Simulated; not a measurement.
# MgCl2 (model structure): second-harmonic generation and kin

Aim: the second-order susceptibility of MgCl2 (model structure), which has no centre of inversion. The cell was made here by substitution or stacking, whether or not such a phase is known.

Program: an electronic-structure code. Level of theory: DFT, PBE, plane-wave PAW, default files, scalar-relativistic, independent-particle optical response without local fields. Results are calculated unless marked as measured.

**1. Starting point**

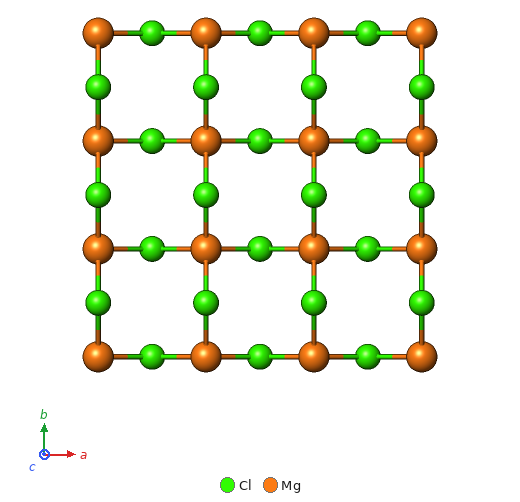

The cell as given, from above (chlorine green, magnesium orange). 3×3×1 cells are drawn. Some periodic images of atoms are drawn too.

The cell holds 3 atoms: 2 Cl and 1 Mg. Cell: a = 4.045 Å, b = 4.045 Å, c = 29.505 Å, α = 90.0°, β = 90.0°, γ = 90.0°. All Cd replaced by Mg in a single layer of CdCl2. Vacuum lies along c. The height across the vacuum is the one that the program set for its solve, not the one typed.

**2. Relaxation**

Spectra hang on bond lengths, so the cell is first brought to its minimum.

This step: DFT, PBE, plane-wave PAW, default files, scalar-relativistic, relaxation.

The input, input.yaml:

```yaml
crystal:
  lattice:
    - [4.04544321, 0.0, 0.0]
    - [0.0, 4.04544321, 0.0]
    - [0.0, 0.0, 18.87485745]
  atoms:
    - { symbol: Cl, position: [0.5, 0.0, 0.42443512] }
    - { symbol: Cl, position: [0.0, 0.5, 0.57556488] }
    - { symbol: Mg, position: [0.0, 0.0, 0.5] }
  periodic: [true, true, false]
kpoints:
  mp_grid: { grid: [7, 7, 1] }
scf:
  occupations: { method: fermi_dirac, width: 0.05 }
hamiltonian:
  xc: pbe
  pseudopotentials: { kind: paw }
output:
  forces: true
  stress: true
relax:
  f_tol: 0.02
  max_steps: 50
  cell: {}
```

On the command line:

```
> dft run input.yaml --threads 4 --pin off --max-ram 8192MiB --backend cpu --events-out ev --progress --plain --runs-dir out
```

Numbers of over 12 decimals in the logs are rounded to 6 here.

Log:

```text
[...]
--- Relaxed structure (5 steps of the walk, 5 accepted, 1 SCFs on fresh bases) ---
  F+E_penalty+E_count = -4088.16075133 eV   max|allowed force component| = 6.913e-3 eV/Å   (the final SCF, on the basis selected at the relaxed cell)
  cell:  # Å, volume = 448.4810 Å³
    - [3.898732, 0, 0]
    - [0, 3.898732, 0.0]
    - [0, 0.0, 29.505105]
  atoms:
    - { symbol: Cl, position: [0.500000, 0, 0.274171] }
    - { symbol: Cl, position: [0, 0.500000, 0.365544] }
    - { symbol: Mg, position: [0, 0, 0.319857] }
[key lines of the parts left out:]
SCF converged after 5 iterations
Free energy (F): -4088.160751 eV
Fermi energy:    -5.347454 eV
P = ½ c Tr σ = 0.0326 N/m
```

Elapsed: 6.9 s, on 4 threads of Intel Xeon 6975P-C (Granite Rapids), shared host; peak memory 0.69 GiB.

With the open boundary the program solves in a cell lengthened to 29.5 Å along the normal; volumes below are of that cell.

Relaxation path:

```
step  energy less that of the first step (eV)  largest force component (eV/Å)  volume (Å³)
   1                                   0.0000                          0.6754       482.87
   2                                  -0.1102                          0.1311       476.88
   3                                  -0.1209                          0.0462       468.81
   4                                  -0.1250                          0.0590       462.19
   5                                  -0.1291                          0.0069       448.48
  6*                                  -0.1291                          0.0069       448.48
```

Relaxation steps marked * repeat the geometry before them on a plane-wave basis chosen anew for their cell, so energy and pressure can jump there.

The run keeps the 8 symmetry operations that it works with, so distortions that break them were not tested.

```
cell as run  before  after  change
      a (Å)   4.045  3.899  -3.6 %
      b (Å)   4.045  3.899  -3.6 %
```

The atoms that moved most (Å, along periodic axes as changes of fractional coordinates times the final cell, across vacuum about the mean position):

```
atom     dx     dy      dz  length
 Cl1  0.000  0.000   0.078   0.078
 Cl2  0.000  0.000  -0.078   0.078
```

Final coordinates:

```xyz
3
Lattice="3.8987 0.0000 0.0000 0.0000 3.8987 0.0000 0.0000 0.0000 29.5051" Properties=species:S:1:pos:R:3
Cl    1.9494    0.0000    8.0894
Cl    0.0000    1.9494   10.7854
Mg    0.0000    0.0000    9.4374
```

The relaxation ends with a largest force component of 0.0069 eV/Å.

**3. Ground state and bands**

First the ground state: is it a metal or has it a gap?

This step: DFT, PBE, plane-wave PAW, default files, scalar-relativistic, ground state.

The input, input.yaml:

```yaml
crystal:
  lattice:
    - [3.8987323483, 0.0, 0.0]
    - [0.0, 3.8987323483, 0.0]
    - [0.0, 0.0, 17.7]
  atoms:
    - { symbol: Cl, position: [0.5, 0.0, 0.4238429944] }
    - { symbol: Cl, position: [0.0, 0.5, 0.5761570056] }
    - { symbol: Mg, position: [0.0, 0.0, 0.5] }
kpoints:
  mp_grid: { grid: [7, 7, 1] }
  band_path:
    path: [[0.5, 0.5, 0.0], [0.0, 0.0, 0.0], [0.0, 0.5, 0.0], [0.5, 0.5, 0.0]]
    npoints: 20
scf:
  occupations: { method: fermi_dirac, width: 0.05 }
  n_extra_bands: 7
hamiltonian:
  xc: pbe
  pseudopotentials: { kind: paw }
output:
  forces: true
  stress: true
  populations: true
  write_bands: true
  write_density: true
  write_potential: true
  elf: true
  volumetric_format: npy
```

Log:

```text
[...]
Crystal: 3 atoms, lattice volume = 269.042 Å³
Basis set: ecut = 420 eV, 5291 PW (Γ), exchange–correlation on 54×54×240 points (8 copies of the dense FFT grid, shifted against one another)
Bands: 19, of which v1, the nominal top of the filled ones, is band 12 counted from 1 (11 counted from 0)
[...]
k-points: 10 of 49
[...]
SCF 1 converged in 7 iterations: F = -4088.160751 eV  dr2 = 1.32e-9
[...]
SCF converged after 7 iterations
Free energy (F): -4088.160751 eV
[...]
Fermi energy:    -2.799970 eV
[...]
```

The job ended after 2.9 s (4 threads; peak memory 0.58 GiB; 10 s of CPU time).

Read-outs, printed or worked out from the files:

| Property | Result |
| --- | --- |
| free energy | -4088.1608 eV |
| Fermi energy | -2.800 eV |
| gap by band count | 5.299 eV |
| electrons | 24 |
| symmetry operations | 8 |
| gap on the k-mesh | 5.299 eV |
| gap on the path | 5.295 eV |
| least direct gap on the path | 5.389 eV |

There is a gap, 5.29 eV on the path. The cell is left with forces up to 0.01 eV/Å after its relaxation.

**4. Spectrum**

The spectrum is a sum over vertical transitions between filled and empty bands at the fixed density, so many empty bands are needed.

This step: DFT, PBE, plane-wave PAW, default files, scalar-relativistic, independent-particle optical response without local fields.

input.yaml, the sections that differ from step 3:

```yaml
kpoints:
  mp_grid: { grid: [7, 7, 1] }
scf:
  occupations: { method: fixed }
output:
  optics:
    e_range: [0, 10]
    de: 0.05
    sigma: 0.15
    nscf_kmesh: { grid: [12, 12, 1] }
    bands: { spectra_wanted_up_to: 10 }
# crystal, hamiltonian: as in step 3
```

Log:

```text
[...]
Crystal: 3 atoms, lattice volume = 269.042 Å³
Basis set: ecut = 420 eV, 5291 PW (Γ)
Bands: 16, of which v1, the nominal top of the filled ones, is band 12 counted from 1 (11 counted from 0)
Symmetry: 8 space group operations
[...]
k-points: 10 of 49
[...]
SCF iter   1: F=—  HF=-4088.159068 eV  |F-HF|=—  |Δ(HF+E_count)|=         —  Δρ=3.46e-4  dr2=1.63e-3  ethr=1.77e-3  ⟨swp⟩=5.7  Hψ=833  notcnv=0  defer=19
[...]
SCF iter   9: F=-4088.160739 eV  HF=-4088.160739 eV  |F-HF|=5.46e-12  |Δ(HF+E_count)|=  2.73e-11  Δρ=3.79e-8  dr2=7.47e-12  ethr=1.00e-12  ⟨swp⟩=9.2  Hψ=934  notcnv=0
SCF 1 converged in 9 iterations: F = -4088.160739 eV  dr2 = 7.47e-12
[...]
NSCF: frozen V_eff on 28 k-points
[...]
output.optics: what the bands over the 31 summed would add to eps1, eps2 and the energy-loss function is held between a lower and an upper bound (10 Lanczos steps). eps1, eps2 and their loss function (loss_summed_bands) are given on every row as the summed bands alone make them. Along an axis, on a row where the two bounds hold the loss function to about 1 % of the greater of itself and 0.5 % of |1/eps|, its cell (loss_completed) is given, with the completed eps1 and eps2 that it is formed of (a cell that is left empty reads nan in the table and null in the record). The two bounds hold it so along every axis on all 201 rows up to 10.000 eV. [rest of the remark cut]
SCF converged after 9 iterations
Free energy (F): -4088.160739 eV
[...]
Internal energy: -4088.160739 eV  (E = F + TS)
E sigma→0 (E₀):  -4088.160739 eV
Fermi energy:    -5.504158 eV
[...]
--- Band table (eV; the first three rows and the last of 10) ---
  k-point 0: bands = [... 8 lower, -6.7440, -6.1841, -5.5935, -5.5935, -0.2047, 0.9781, 2.3129, 2.3581]
  k-point 1: bands = [... 8 lower, -6.7168, -6.1873, -5.7393, -5.5758, 0.1654, 1.3024, 2.4671, 2.5481]
  k-point 2: bands = [... 8 lower, -6.6540, -6.3399, -5.9044, -5.5361, 0.8815, 2.0463, 2.8639, 3.0663]
  k-point 9: bands = [... 8 lower, -6.7975, -6.4431, -6.4178, -5.9566, 1.6431, 1.6910, 2.8553, 4.0740]
```

It took 9 s on 4 threads; peak memory 0.82 GiB.

This step gave:

| Item | Value |
| --- | --- |
| static polarisability along x | 0.7769 Å |
| onset (0.5 % absorbance, or the direct gap if higher) | 5.389 eV |
| strongest absorbance peak | 9.208 eV |
| peak absorbance | 11.23 % |
| least direct gap on the mesh | 5.389 eV |
| bands summed | 31 |
| spectra valid up to | 13.97 eV |
| program's estimate of the k-sum error in Im epsilon | 1 % |
| electrons in the f-sum | 10.46 |

The absorbance of the free sheet, E ∥ x or y has structure finer than the step of the table below, so its rows give means over 0.5 eV, whole bins alone (the curve runs from 0 to 10 eV). Peaks (eV: height): 8.05: 9.37, 9.20: 11.2.

The absorbance of the free sheet, E ∥ x or y by photon energy; means over each step:

```
photon energy (eV)  absorbance of the free sheet, E ∥ x or y (%)
               4.5                                             0
               5.0                                        0.0114
               5.5                                         0.710
               6.0                                         0.893
               6.5                                          1.51
               7.0                                          2.61
               7.5                                          5.14
               8.0                                          8.97
               8.5                                          7.57
               9.0                                          9.11
               9.5                                          7.58
```

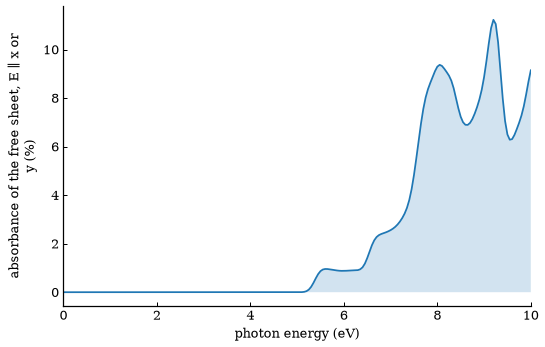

Absorbance of the free sheet, E ∥ x or y, plotted against photon energy.

**5. Second-order susceptibility**

The static χ(2) follows from first-order wave functions by the 2n+1 theorem, local fields included.

This step: DFT, PBE, plane-wave PAW, default files, scalar-relativistic, static second-order response by perturbation theory.

input.yaml, the sections that differ from step 4:

```yaml
crystal:
  lattice:
    - [3.8987323483, 0.0, 0.0]
    - [0.0, 3.8987323483, 0.0]
    - [0.0, 0.0, 17.7]
  atoms:
    - { symbol: Cl, position: [0.5, 0.0, 0.4238429944] }
    - { symbol: Cl, position: [0.0, 0.5, 0.5761570056] }
    - { symbol: Mg, position: [0.0, 0.0, 0.5] }
  periodic: [true, true, false]
dielectric:
  raman: true
# kpoints, scf, hamiltonian: as in step 4
# output: removed
```

Log:

```text
[...]
Crystal: 3 atoms, lattice volume = 443.720 Å³
Basis set: ecut = 420 eV, 8745 PW (Γ), exchange–correlation on 54×54×400 points (8 copies of the dense FFT grid, shifted against one another)
Bands: 16, of which v1, the nominal top of the filled ones, is band 12 counted from 1 (11 counted from 0)
[...]
k-points: 25 of 49 (irreducible under 1 space group operation, time reversal used)
[...]
SCF 1 converged in 9 iterations: F = -4088.160750 eV  dr2 = 9.00e-12
[...]
DFPT response loops at Γ: preconditioner auto → none (the input reference at scf.mixing.eps_inf says where Resta's filter doesn't serve); β = 0.50; Broyden in place of MSR1
[...]
Bands: 13, of which v1, the nominal top of the filled ones, is band 12 counted from 1 (11 counted from 0)
k-points: 16 of 64 (irreducible under 4 space group operations)
[...]
SCF 1 converged in 5 iterations: F = -4088.157554 eV  dr2 = 1.27e-11
[...]
SCF converged after 9 iterations
Free energy (F): -4088.160750 eV
[...]
Fermi energy:    -8.051685 eV
[...]
ε∞ (high-frequency dielectric tensor):
[...]
α∞ (the layer's polarisability for a field applied outside it; Å, Gaussian; ε∞ is over the cell's 29.192 Å):
[...]
```

The job ended after 1.7 min (4 threads; peak memory 2.2 GiB).

Read-outs, printed or worked out from the files:

| Quantity | Value |
| --- | --- |
| largest chi(2) component at low energy | 0.1987 nm pm/V |

Static second-order susceptibility; symmetry ties some of these components together, cell value times cell height. Chi2, by row:

```
component  χ(2) (nm·pm/V)
      xxz            -0.2
      yyz             0.2
```

**6. Summary of results**

* gap on the path: 5.29 eV
* least direct gap on the path: 5.39 eV
* static polarisability along x: 0.777 Å
* onset (0.5 % absorbance, or the direct gap if higher): 5.39 eV
* strongest absorbance peak: 9.21 eV
* peak absorbance: 11.2 %
* largest chi(2) component at low energy (second-order susceptibility): 0.199 nm pm/V

**Reading.** The largest component at low energy is 0.199 nm pm/V. In the base spectrum excitons and phonon-assisted transitions are missing, and so are local fields; PBE gaps are as a rule too small, which pulls the onset down and the polarisability up. In the base run ε includes the program's bounded estimate of what the bands above those summed add. In the base run the cell is 17.7 Å high, and the in-plane polarisability is (ε − 1) times that height over 4π; a run in another cell uses its own height.

[Logs are printed without paths, hosts, clocks, repeated set-up lines and the standing remarks that a program may print on its own settings, such as how far it seeks lower states.]

[Hosts, paths, dates, database ids (printed as entryN), source tags and the programs' standing remarks are cut or masked in the printed files.]
